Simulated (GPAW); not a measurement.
# Be2C: what the settings do to the optical spectrum, part 2 of 2

Settings are changed, step by step, from a base run on Be2C. The cell comes from an older database entry, whose edges can differ from later determinations, mostly by under a per cent.

GPAW 26.7.0; DFT, PBE, plane-wave PAW (GPAW data sets), scalar-relativistic, RPA, optical limit.

So far. Step 7 (Scissors of 1.2 eV): ε∞ goes from 6.65 to 5.92 and the main peak goes from 7.41 to 8.61 eV, at about the same cost with the bands' step included (this step alone took 4.3 s, against 4.3 s).

The database entry behind the starting cell differs from later determinations by our own check (0.1 to 0.3 % short, probably kX units), so it need not match the best structure at ambient conditions.

### Step 8. Scissors of 1.6 eV (continued)

The Im ε has structure finer than the step of the table below, so its rows give means over 1 eV, whole bins alone (the curve runs from 0 to 14.0 eV). Peaks (eV: height): base run 7.4: 22.2; scissors of 1.6 eV 9.0: 22.3.

The runs together. The Im ε by photon energy; means over each step:

| photon energy (eV) | base run | scissors of 1.6 eV |
| --- | --- | --- |
| 1 | 0.0315 | 0.0167 |
| 2 | 0.0734 | 0.0363 |
| 3 | 0.154 | 0.0639 |
| 4 | 0.761 | 0.111 |
| 5 | 2.51 | 0.242 |
| 6 | 5.28 | 1.48 |
| 7 | 15.9 | 3.23 |
| 8 | 15.6 | 8.22 |
| 9 | 9.24 | 19.6 |
| 10 | 5.71 | 11.3 |
| 11 | 4.56 | 7.86 |
| 12 | 3.08 | 5.33 |
| 13 | 2.21 | 4.06 |

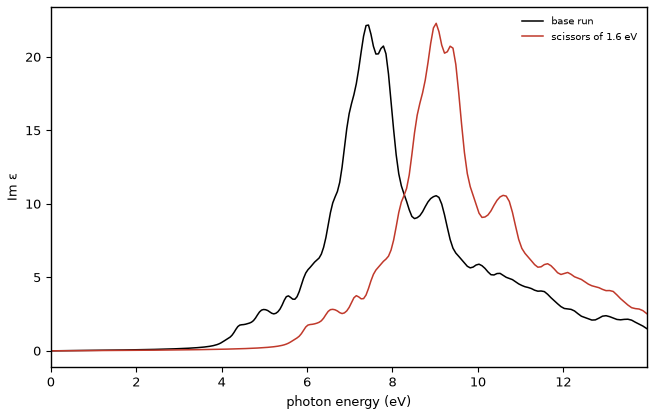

Im ε against photon energy.

ε∞ goes from 6.65 to 5.72 and the main peak goes from 7.41 to 9.01 eV, at about the same cost with the bands' step included (this step alone took 4.3 s, against 4.3 s).

### Step 9. Scissors of 2 eV

The input, df.py:

```python
from gpaw.response.df import DielectricFunction

df = DielectricFunction('full.gpw', frequencies={'type': 'nonlinear', 'domega0': 0.03, 'omega2': 8},
                        ecut=50,
                        eta=0.15,
                        nbands=22,
                        eshift=2.0,
                        txt='df.txt')
for direction in ['x']:
    df.get_dielectric_function(xc='RPA', direction=direction, filename=f'df_{direction}.csv')
```

Started as:

```
$ OMP_NUM_THREADS=1 python df.py
```

Numbers of over 12 decimals in the logs are rounded to 6 here.

Output:

```text
Using integrator: PointIntegrator
NonLinearFrequencyDescriptor(from 0.000 to 63.145 eV, 494 points)
Nonperiodic BCs:  [False False False]
Using integrator: PointIntegrator
NonLinearFrequencyDescriptor(from 0.000 to 63.145 eV, 494 points)
Nonperiodic BCs:  [False False False]

Calculating chi0 body with:
    Ground state adapter containing:
    Number of spins: 1
    Number of kpoints: 4913
    Number of irreducible kpoints: 165
    Number of completely occupied states: 4
    Number of partially occupied states: 4

    Linear response parametrization:
    q_c: [0.0, 0.0, 0.0]
[...]
Calculating chi0 optical extensions with:
    Ground state adapter containing:
    Number of spins: 1
    Number of kpoints: 4913
    Number of irreducible kpoints: 165
    Number of completely occupied states: 4
    Number of partially occupied states: 4

    Linear response parametrization:
    Number of frequency points: 494
    Planewave cutoff: 50.0
    Number of bands: 22
    Number of planewaves: 15
    Broadening (eta): 0.15
Integrating chi0 head and wings.

Symmetries of q_c:
    Direct symmetries (Uq -> q): 48
    Indirect symmetries (TUq -> q): 0
In total 48 allowed symmetries.

165 groups of equivalent kpoints. 96.641563% reduction.

Integral kind: spectral function wings
```

The job ended after 4.4 s (1 thread of Arm Neoverse V2, shared host; peak memory 0.18 GiB).

Numbers from this step:

* electronic dielectric constant ε∞, mean over x, y and z (by symmetry where fewer were run): 5.530
* main peak of Im epsilon, first axis: 9.413 eV

The Im ε has structure finer than the step of the table below, so its rows give means over 1 eV, whole bins alone (the curve runs from 0 to 14.0 eV). Peaks (eV: height): base run 7.4: 22.2; scissors of 2 eV 9.4: 22.3.

The runs together. The Im ε by photon energy; means over each step:

```csv
photon energy (eV),base run,scissors of 2 eV
1,0.0315,0.0146
2,0.0734,0.0314
3,0.154,0.0542
4,0.761,0.0905
5,2.51,0.168
6,5.28,0.774
7,15.9,2.53
8,15.6,5.31
9,9.24,15.9
10,5.71,15.7
11,4.56,9.29
12,3.08,5.75
13,2.21,4.61
```

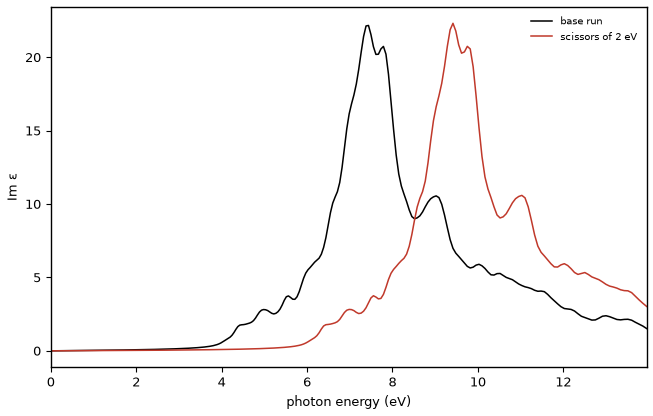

Im ε, plotted against photon energy.

ε∞ goes from 6.65 to 5.53 and the main peak goes from 7.41 to 9.41 eV, at about the same cost with the bands' step included (this step alone took 4.4 s, against 4.3 s).

### Step 10. Runs side by side

Times include the step that made the bands; memory is that of the last step alone.

Times are for 1 thread of Arm Neoverse V2, shared host. Results by setting:

```csv
no.,run,"electronic dielectric constant ε∞, mean over x, y and z (by symmetry where fewer were run)","main peak of Im epsilon, first axis (eV)",time,memory (GiB)
1,"dielectric function, RPA",6.646,7.412,31 s,0.18
2,scissors of 0.4 eV,6.378,7.812,31 s,0.18
3,scissors of 0.8 eV,6.137,8.211,31 s,0.18
4,scissors of 1.2 eV,5.915,8.615,31 s,0.18
5,scissors of 1.6 eV,5.715,9.014,31 s,0.18
6,scissors of 2 eV,5.530,9.413,31 s,0.18
```

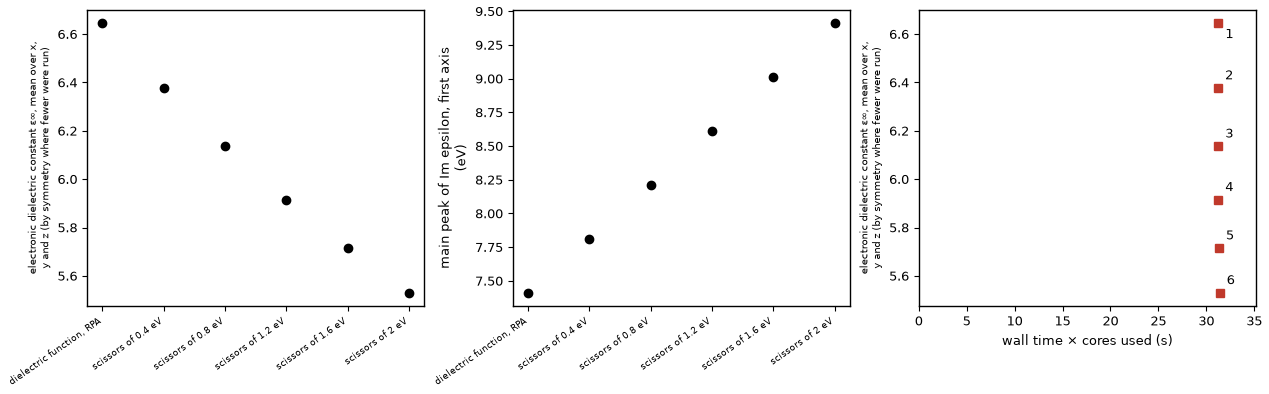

The series as plots; the last panel sets the first result against cost, with the runs numbered as in the table.

### Step 11. Summary of results

| Item | Value |
| --- | --- |
| electronic dielectric constant ε∞, mean over x, y and z (by symmetry where fewer were run) (RPA) | 6.65 |
| main peak of Im epsilon, first axis | 7.41 eV |

In words: ε∞ moves most in “scissors of 2 eV” (-17 %), “scissors of 1.6 eV” (-14 %) and “scissors of 1.2 eV” (-11 %). On the mesh the gap is 1.20 eV and the least direct gap 4.11 eV, so on this mesh the band edges lie at different points. Across the runs of step 10 the electronic dielectric constant ε∞, mean over x, y and z (by symmetry where fewer were run) runs from 5.53 (scissors of 2 eV) to 6.65 (dielectric function, RPA). Excitons and phonon-assisted transitions are missing; PBE gaps are as a rule too small, which pulls the onset down and ε∞ up. The sum runs over mesh points, so small or evenly spaced maxima can still be ripples of the mesh.

[Machine, clock and banner lines and Python warnings are left out of the logs.]

[Logs are printed without paths, hosts, clocks, repeated set-up lines and the standing remarks that a program may print on its own settings, such as how far it seeks lower states.]

[Hosts, paths, dates, database ids (printed as entryN), source tags and the programs' standing remarks are cut or masked in the printed files.]
